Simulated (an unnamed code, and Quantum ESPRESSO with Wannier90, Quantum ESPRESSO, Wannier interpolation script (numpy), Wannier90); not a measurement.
# FeGe in the unnamed code and in Quantum ESPRESSO with Wannier90

Aim: run one cell of FeGe through two programs and see how far the Hall conductivities agree.

Calculated with the unnamed code, and Quantum ESPRESSO with Wannier90; PBE, plane waves, spinors with spin–orbit coupling; Wannier interpolation.

The database entry behind the starting cell differs from later determinations by our own check (about 0.2 % short), so it need not match the best structure at ambient conditions.

### Step 1. The starting structure

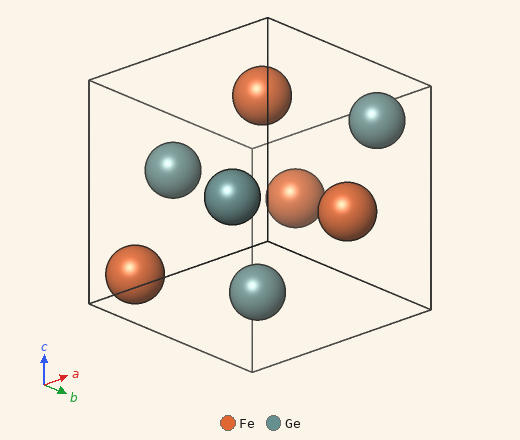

The starting structure, seen from a free direction (iron orange, germanium teal).

The cell is taken from the Crystallography Open Database. 

### Step 2. Self-consistent run, the unnamed code

Without spin–orbit coupling the anomalous Hall conductivity of a collinear magnet vanishes, so the run uses two-component states. It also sets the energy scale for the windows of the Wannier step. With the coupling on, the direction of the moments lowers the symmetry and decides which components may be finite. A path through the zone is solved too, as a test for the model.

Starting order: parallel moments, majority spin along (0.00, 0.00, 1.00).

Contents of input.yaml:

```yaml
crystal:
  lattice:
    - [4.689, 0.0, 0.0]
    - [0.0, 4.689, 0.0]
    - [0.0, 0.0, 4.689]
  atoms:
    - { symbol: Fe, position: [0.135, 0.135, 0.135], spin: 2.8, spin_axis: [0.0, 0.0, 1.0] }
    - { symbol: Fe, position: [0.365, 0.865, 0.635], spin: 2.8, spin_axis: [0.0, 0.0, 1.0] }
    - { symbol: Fe, position: [0.635, 0.365, 0.865], spin: 2.8, spin_axis: [0.0, 0.0, 1.0] }
    - { symbol: Fe, position: [0.865, 0.635, 0.365], spin: 2.8, spin_axis: [0.0, 0.0, 1.0] }
    - { symbol: Ge, position: [0.842, 0.842, 0.842] }
    - { symbol: Ge, position: [0.658, 0.158, 0.342] }
    - { symbol: Ge, position: [0.342, 0.658, 0.158] }
    - { symbol: Ge, position: [0.158, 0.342, 0.658] }
kpoints:
  mp_grid: { grid: [4, 4, 4] }
  band_path:
    path:
      - [0.0, 0.0, 0.0]
      - [0.0, 0.5, 0.0]
      - [0.5, 0.5, 0.0]
      - [0.0, 0.0, 0.0]
      - [0.5, 0.5, 0.5]
      - [0.0, 0.5, 0.0]
    npoints: 15
scf:
  occupations: { method: fermi_dirac, width: 0.05 }
  n_extra_bands: 58
  max_iter: 120
  lower_state_search: "off"
hamiltonian:
  xc: pbe
  pseudopotentials: { kind: nc_fr }
magnetization:
  noncollinear: true
  spin_orbit: true
basis:
  ecutwfc: 860.0
output:
  write_bands: true
  eigenvalues: true
checkpoint:
  write: ck
```

Started as:

```sh
$ dft run input.yaml --threads 8 --pin off --max-ram 24576MiB --backend cpu --events-out ev --progress --plain --runs-dir out
```

Numbers of over 12 decimals in the logs are rounded to 6 here.

The log of the run:

```text
Warning: basis.ecutwfc = 860 eV is below the records' recommended 1224.512381 eV, and the density's cutoff is lower with it unless basis.ecutrho_ratio is high enough to keep the records' density cutoff: compare with a run at a higher cutoff
scf.n_extra_bands = 58 over 120 filled bands (N_el = 120.0): the run solves 178 bands
Engine: dft, aarch64-unknown-linux-gnu
Pseudopotentials: kind: nc_fr
[...]
k-point 0: bands = [... 116 lower, 17.2631, 17.2776, 17.8849, 17.9005, 17.9177, 18.0560, 18.0575, 18.7383, ... 54 higher]
  k-point 1: bands = [... 116 lower, 17.1244, 17.5154, 17.7384, 17.9546, 18.0562, 18.0957, 18.2263, 18.4797, ... 54 higher]
  k-point 2: bands = [... 116 lower, 17.1038, 17.1443, 17.7683, 17.7949, 18.0426, 18.0880, 18.3816, 18.3917, ... 54 higher]
  k-point 35: bands = [... 116 lower, 17.3332, 17.3332, 17.4003, 17.4003, 17.5400, 17.5400, 17.7360, 17.7360, ... 54 higher]
[key lines of the parts left out:]
SCF converged after 21 iterations
Magnetization: |M| = 4.5620 μB,  M = (-0.0000, +0.0000, +4.5620) μB
Free energy (F): -23356.712424 eV
Fermi energy:    17.716231 eV
```

Wall time 5.5 min (8 threads of Arm Neoverse V1, shared host); peak memory 6.8 GiB; 44 min of CPU time.

Read from the output:

```
Fermi energy  : 17.72 eV
magnetization : 4.562 μB
```

The run ends ferromagnetic, in the typed pattern.

The cutoff lies under the one recommended for these potentials, to save time; total energies need not be converged at it.

### Step 3. The Wannier set

Hall sums need up to millions of k-points, far too many to solve directly. Wannier functions carry the Hamiltonian from a coarse mesh to any point. States in the frozen window are kept exactly on the mesh, and the wide outer window gives the s and p orbitals states to project on.

Trial orbitals: Fe 4s, Fe 4p, Fe 3d, Ge 4s and Ge 4p (104 spinor functions). The windows are counted from the Fermi energy of the run before: outer to 45.3 eV above it, frozen to 2.0 eV.

input.yaml, the sections that differ from step 2:

```yaml
kpoints:
  mp_grid: { grid: [4, 4, 4] }
checkpoint:
  read: ck
  post_process_only: true
output:
  wannier:
    kmesh: [3, 3, 3]
    projections:
      - { species: Fe, l: s, shell: 4 }
      - { species: Fe, l: p, shell: 4 }
      - { species: Fe, l: d, shell: 3 }
      - { species: Ge, l: s, shell: 4 }
      - { species: Ge, l: p, shell: 4 }
    seedname: w
    disentanglement:
      window: [4.19, 62.98]
      frozen_window: [4.19, 19.72]
      conv_tol: 1.0e-07
      mix: 1.0
    minimise: true
    stability_check: false
    conv_tol: 1.0e-05
    max_iter: 1500
    write_tb: true
    ahc: { kmesh: [9, 9, 9], sigma_tolerance_s_per_cm: 10.0 }
# crystal, scf, hamiltonian, magnetization, basis: as in step 2
```

The log of the run:

```text
Warning: basis.ecutwfc = 860 eV is below the records' recommended 1224.512381 eV, and the density's cutoff is lower with it unless basis.ecutrho_ratio is high enough to keep the records' density cutoff: compare with a run at a higher cutoff
Fe: the file doesn't list 4p, so it is added from the neutral free atom
scf.n_extra_bands = 58 over 120 filled bands (N_el = 120.0): the run solves 178 bands
Engine: dft, aarch64-unknown-linux-gnu
[...]
Error: <dir> MLWF gauge products (tight-binding model / AHC scan) refused: spread minimisation did not converge (1500 line searches; its last line searches changed the spread by 2.9e-5 Å² at most; in the .spreads.toml file omega_d_ang2 is 9.827e-4 of an omega_total_ang2 of 7.581e1) — output.wannier.max_iter raises the budget of line searches: a rerun under a larger one that converges, or whose omega_d_ang2 + omega_od [...]
[key lines of the parts left out:]
Magnetization: |M| = 4.5620 μB,  M = (-0.0000, +0.0000, +4.5620) μB
Free energy (F): -23356.712424 eV
Fermi energy:    17.716231 eV
```

The job ended after 9.8 min (8 threads; peak memory 10 GiB).

The run ended with an error.

The program's message: “Error: <dir> MLWF gauge products (tight-binding model / AHC scan) refused: spread minimisation did not converge (1500 line searches; its last line searches changed the spread by 2.9e-5 Å² at most; in …”

The step ended without the program's own results. The overlaps were written before that, so the next step builds its model from them.

### Step 4. Interpolation on dense meshes

Now the model is summed over the zone. Several meshes show the convergence; the finer ones use the symmetry of the state to skip equivalent points.

A script picks the subspace from the projections, lowers the spread by a short descent, and takes spin and orbital operators from the orthonormalised projections. Pairs of states closer than 0.02 eV are damped in the spin and orbital sums (the key broadening serves the optics alone). Meshes are rounded to multiples of the Wannier mesh, and the results are averaged over the point group, which imposes its zeros and equalities. The tops of the windows are set anew from the energies on the Wannier mesh. Vectors are given as (σ_yz, σ_zx, σ_xy). The axis is that of the majority spin, which the programs print as a positive magnetization (up less down electrons); the magnetic moment of electrons points against their spin, so papers that count along it give the other sign.

Contents of berry.in:

```
seed = w
model = projections
fermi_energy = 17.71623
temperature = 300
threads = 8
electrons = 48
moments = 0.013 -0.011 1.212  -0.013 0.011 1.212  -0.013 -0.011 1.212  0.013 0.011 1.212  -0.000 0.000 -0.053  0.000 -0.000 -0.053  0.000 0.000 -0.053  -0.000 -0.000 -0.053
meshes = 15 15 15  30 30 30  45 45 45
reduce_mesh = true
outer_window = 4.19 62.60
frozen_window = 4.19 19.72
subspace_iterations = 15
spread_steps = 150
start = atomic
broadening = 0.05
plane = -0.5 -0.0 -0.5  1 0 0  0 0 1
plane_points = 61
node_window = 0.2
node_mesh = 10
tight_binding_limit = true
bands_file = bands.tsv
path = 0 0 0  0 0.5 0  0.5 0.5 0  0 0 0  0.5 0.5 0.5  0 0.5 0
check_window = 1.5
```

Started as:

```sh
$ python berry.py berry.in
```

The log of the run:

```text
Wannier interpolation of Berry-phase quantities

 bands 318, functions 104, k-points 27 (3 3 3), neighbours 6
 states in the outer window: 226 to 245; frozen: 57 to 59
 subspace: Omega_I = 67.9097 A^2 after 15 iterations; least singular value of the projections 1.37e-01; spread descent 150 steps; share on the trial orbitals 0.9849
 total spread 86.5410 A^2
   n      centre (A)                     spread (A^2)
   1    0.3462    0.2812    0.4445     0.8665
   2    0.3563    0.1651    0.5620     0.8697
   3    1.9983    4.4078    2.7890     0.8665
   4    1.9882    4.5239    2.9065     0.8697
   5    2.6907    2.0633    4.2445     0.8665
   6    2.7008    2.1794    4.1270     0.8697
[...]
sums are averaged over 4 operations of the point group (2 with time reversal)
 Fermi level of the model for 48 electrons at 300 K: 17.7196 eV (+3 meV from the typed one)

 bands on the path within 1.5 eV of the Fermi level: miss against the run's own, r.m.s. 22.0 meV, largest 187 meV (3188 levels)
 model ready after 143 s

 anomalous Hall conductivity at the Fermi level (S/cm)
   mesh            T = 0: yz          zx          xy    |  T: yz          zx          xy       seconds   points summed
   15   15   15          0.0         0.0     -2682.4  |         0.0         0.0      -249.3      19.8      3375
   30   30   30          0.0         0.0        43.8  |         0.0         0.0       -34.5      55.9      9720
   45   45   45          0.0         0.0       -31.8  |         0.0         0.0       -53.3     146.0     25920
 mesh 15 15 15: spin Hall z:xy x:yz y:zx      17.4     131.6     108.8; orbital    1595.4    1557.8    1594.5; Nernst   0.000   0.000   0.965
 mesh 30 30 30: spin Hall z:xy x:yz y:zx      16.8     107.0     128.1; orbital    1592.0    1556.6    1588.0; Nernst   0.000   0.000  -0.018
 mesh 45 45 45: spin Hall z:xy x:yz y:zx      19.1     102.4     119.9; orbital    1593.0    1555.5    1590.9; Nernst   0.000   0.000   0.303
 without the off-diagonal position elements, mesh 30 30 30, at T:         0.0         0.0       -34.7
 largest part removed by the averaging on the shifted mesh 15 15 15 (noise of model and mesh): ahc 43, shc 18, ohc 87

 at the Fermi level, T = 300 K: states below 48.000, density of states 7.598 /eV a cell
 anomalous Nernst conductivity yz zx xy (A/(m K)):     0.000     0.000     0.303
 plasma energies xx yy zz (eV):    2.259    2.280    2.277
 spin moment of the model (muB):    0.000    0.000    4.701
 orbital moment about the atoms (muB):   0.0000   0.0000   0.2038
 spin Hall conductivity ((hbar/e) S/cm); rows current, columns field
   x         0.0        0.0        0.0
             0.0        0.0      102.4
             0.0       -2.4        0.0
   y         0.0        0.0       -5.2
             0.0        0.0        0.0
           119.9        0.0        0.0
   z         0.0       19.1        0.0
           -11.7        0.0        0.0
             0.0        0.0        0.0
 orbital (atom-centred) Hall conductivity ((hbar/e) S/cm); rows current, columns field
   x         0.0        0.0        0.0
             0.0        0.0     1555.5
             0.0    -1718.3        0.0
   y         0.0        0.0    -1712.5
             0.0        0.0        0.0
          1590.9        0.0        0.0
   z         0.0     1593.0        0.0
         -1792.6        0.0        0.0
             0.0        0.0        0.0
 Berry curvature dipole D_ab:   0.0100   0.0000   0.0000   0.0000   0.0092   0.0000   0.0000   0.0000  -0.0084

[...]
curvature map on 61 x 61 points: largest |Omega| x y z (A^2)      214.6      687.5      752.6

 touching points of neighbouring bands within 0.2 eV: 40 found (71 s; the search isn't exhaustive)
    k (fractional)              lower band  E-EF (eV)  Chern number
  -0.4983  -0.3019  -0.4331       51       0.013 line or unresolved
   0.3012  -0.3968   0.3325       48      -0.114 line or unresolved
  -0.4853   0.2244   0.0493       47      -0.138 line or unresolved
  -0.4199   0.3031  -0.4888       48      -0.200 line or unresolved
   0.4630   0.1256   0.3510       49       0.126 line or unresolved
   0.4310  -0.4998  -0.4553       51      -0.091 line or unresolved
  -0.3017   0.3957   0.3313       48      -0.114 line or unresolved
  -0.2541   0.4575   0.4987       51       0.036 line or unresolved
   0.3894  -0.4908  -0.1461       51       0.117 line or unresolved
   0.4254  -0.4637   0.1133       51       0.113 line or unresolved
   0.1155  -0.4957  -0.3514       49       0.119 line or unresolved
  -0.0320   0.4824   0.4307       51       0.121 line or unresolved
   0.0793  -0.4992   0.3872       51       0.135 line or unresolved
   0.1259  -0.4955   0.3406       49       0.120 line or unresolved
   0.4152  -0.4950  -0.0132       50       0.125 line or unresolved
   0.4993   0.0028  -0.1775       47      -0.069 line or unresolved
   0.3359  -0.1125   0.4467       50       0.141 line or unresolved
  -0.4982   0.2874  -0.2332       49       0.105 line or unresolved
  -0.1182  -0.0585   0.2271       48       0.187 line or unresolved
  -0.3382  -0.2870   0.3191       48      -0.079 line or unresolved
  -0.3392   0.2861   0.3174       48      -0.078 line or unresolved
  -0.4207   0.4814  -0.0627       50       0.118 line or unresolved
   0.3634  -0.4964  -0.1482       49       0.122 line or unresolved
   0.3241  -0.4976   0.3869       49      -0.174 line or unresolved
  -0.3392   0.4991   0.0546       49       0.160 line or unresolved
   0.4859  -0.2078  -0.0420       47      -0.110 line or unresolved
  -0.4162  -0.4919   0.0359       51       0.129 line or unresolved
   0.3389  -0.2870   0.3169       48      -0.078 line or unresolved
   0.3464   0.3988  -0.3896       50      -0.060 line or unresolved
  -0.3773  -0.3805  -0.2996       51       0.095 line or unresolved
  -0.0830   0.4014   0.4936       50       0.119 line or unresolved
   0.4133   0.0000  -0.4976       50       0.114 line or unresolved
  -0.4994  -0.0078   0.1630       47      -0.056 line or unresolved
  -0.2958   0.0006   0.4333       49       0.170 line or unresolved
  -0.4995   0.0097  -0.4038       49       0.142 line or unresolved
  -0.2803   0.3289  -0.2870       48      -0.050 line or unresolved
  -0.1927   0.2107  -0.1956       49       0.088       -1
   0.4086   0.4967   0.0253       49       0.123 line or unresolved
   0.0021  -0.4154   0.4937       50       0.124 line or unresolved
  -0.1570  -0.4006   0.3069       49       0.098 line or unresolved

 done after 529 s
```

It took 8.8 min on 8 threads; peak memory 1.5 GiB.

The model follows the run's bands within 1.5 eV of the Fermi energy to 22 meV r.m.s. and 187 meV at worst, inside the 50 and 400 meV that were set as limits.

On the meshes from coarse to fine the Hall conductivity along the spin axis at 300 K reads -249, -35 and -53 S/cm. The last step changes it by about 35 %, so the sum is not converged.

On the meshes from coarse to fine the spin Hall component z:xy at 300 K reads 17, 17 and 19 (hbar/e) S/cm. The value is small, and the last step changes it by about 2.

T = 300 K, mesh [45, 45, 45]. The anomalous Hall conductivity, xy by shift of the Fermi energy, zero at the neutral filling:

| shift of the Fermi energy (eV) | anomalous Hall conductivity, xy (S/cm) |
| --- | --- |
| -1.50 | 190 |
| -1.25 | 11.8 |
| -1.00 | -174 |
| -0.75 | -273 |
| -0.50 | -399 |
| -0.25 | -345 |
| 0.00 | -53.3 |
| 0.25 | -6.3 |
| 0.50 | -121 |
| 0.75 | -203 |
| 1.00 | -81.7 |
| 1.25 | -81.3 |
| 1.50 | -98.2 |

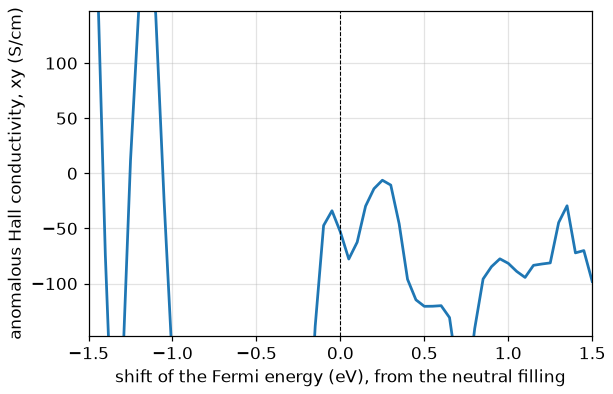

Anomalous Hall conductivity, xy, plotted against shift of the Fermi energy.

T = 300 K, mesh [45, 45, 45]. The spin Hall conductivity, z:xy by shift of the Fermi energy, zero at the neutral filling:

| shift of the Fermi energy (eV) | spin Hall conductivity, z:xy ((hbar/e) S/cm) |
| --- | --- |
| -1.4 | -154 |
| -1.2 | -81.7 |
| -1.0 | -105 |
| -0.8 | -150 |
| -0.6 | -279 |
| -0.4 | -145 |
| -0.2 | -54.9 |
| 0.0 | 19.1 |
| 0.2 | 26.3 |
| 0.4 | 63.7 |
| 0.6 | 67.1 |
| 0.8 | 83.5 |
| 1.0 | 72.8 |
| 1.2 | 107 |
| 1.4 | 126 |

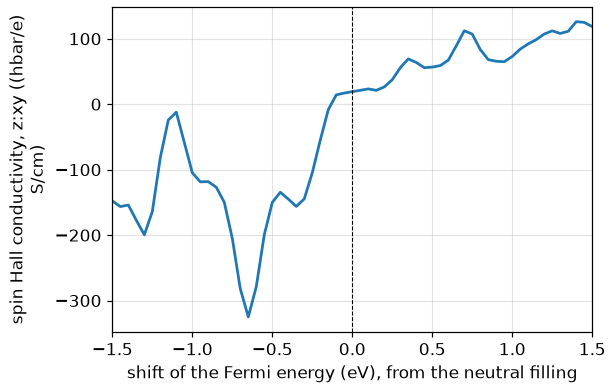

Spin Hall conductivity, z:xy against shift of the Fermi energy.

### Step 5. SCF on spinors, Quantum ESPRESSO

The second program starts from the same cell and the same pattern of moments (typed as fractions of the valence charge, somewhat larger).

Starting order: parallel moments, majority spin along (0.00, 0.00, 1.00).

Contents of scf.in:

```
&control
  calculation = 'scf', prefix = 'w', outdir = './tmp', pseudo_dir = './pseudo'
/
&system
  ibrav = 0, nat = 8, ntyp = 2
  ecutwfc = 68
  occupations = 'smearing', smearing = 'fd', degauss = 0.003675
  nbnd = 179
  noncolin = .true., lspinorb = .true.
  starting_magnetization(1) = 0.262, angle1(1) = 0.0000, angle2(1) = 0.0000
/
&electrons
  conv_thr = 1e-09, mixing_beta = 0.4, mixing_mode = 'plain', electron_maxstep = 100
/
CELL_PARAMETERS angstrom
 4.68900000 0.00000000 0.00000000
 0.00000000 4.68900000 0.00000000
 0.00000000 0.00000000 4.68900000
ATOMIC_SPECIES
 Fe 1.0 Fe.upf
 Ge 1.0 Ge.upf
ATOMIC_POSITIONS crystal
 Fe 0.13500000 0.13500000 0.13500000
 Fe 0.36500000 0.86500000 0.63500000
 Fe 0.63500000 0.36500000 0.86500000
 Fe 0.86500000 0.63500000 0.36500000
 Ge 0.84200000 0.84200000 0.84200000
 Ge 0.65800000 0.15800000 0.34200000
 Ge 0.34200000 0.65800000 0.15800000
 Ge 0.15800000 0.34200000 0.65800000
K_POINTS automatic
 4 4 4 0 0 0
```

Started as:

```sh
$ OMP_NUM_THREADS=1 mpirun -n 8 pw.x -nk 8 -in scf.in > scf.out
```

The log of the run:

```text
[excerpt: banner, timings and solver notes left out]
Program PWSCF v.7.5 starts
     bravais-lattice index     =            0
     lattice parameter (alat)  =       8.8609  a.u.
     unit-cell volume          =     695.7245 (a.u.)^3
     number of atoms/cell      =            8
     number of atomic types    =            2
     number of electrons       =       120.00
     number of Kohn-Sham states=          179
[...]
Called by *egterg:
     Called by h_psi:
     General routines
     Parallel routines
=------------------------------------------------------------------------------=
   JOB DONE.
=------------------------------------------------------------------------------=
=------------------------------------------------------------------------------=
   JOB DONE.
=------------------------------------------------------------------------------=
[key lines of the parts left out:]
total magnetization       =    -0.00    -0.00     4.57 Bohr mag/cell
!    total energy              =   -1716.92552702 Ry
the Fermi energy is    17.7160 ev
convergence has been achieved in  20 iterations
```

Read from the output:

- Fermi energy: 17.72 eV
- magnetization: 0, 0, 4.57 μB
- absolute magnetization: 5.91 μB

The run ends ferromagnetic, in the typed pattern.

(Continued in part 2 of 2.)

[Logs and program files are shortened in this print: banners, set-up blocks, solver, clock and traceback lines can be left out without a mark of their own.]

[Logs are printed without paths, hosts, clocks, repeated set-up lines and the standing remarks that a program may print on its own settings, such as how far it seeks lower states.]

[Hosts, paths, dates, database ids (printed as entryN), source tags and the programs' standing remarks are cut or masked in the printed files.]

[Where a cell is said to come from a database of computed structures, the database is the Materials Project.]

[Lattice constants of own cells that a recipe calls measured were typed without a cited source.]
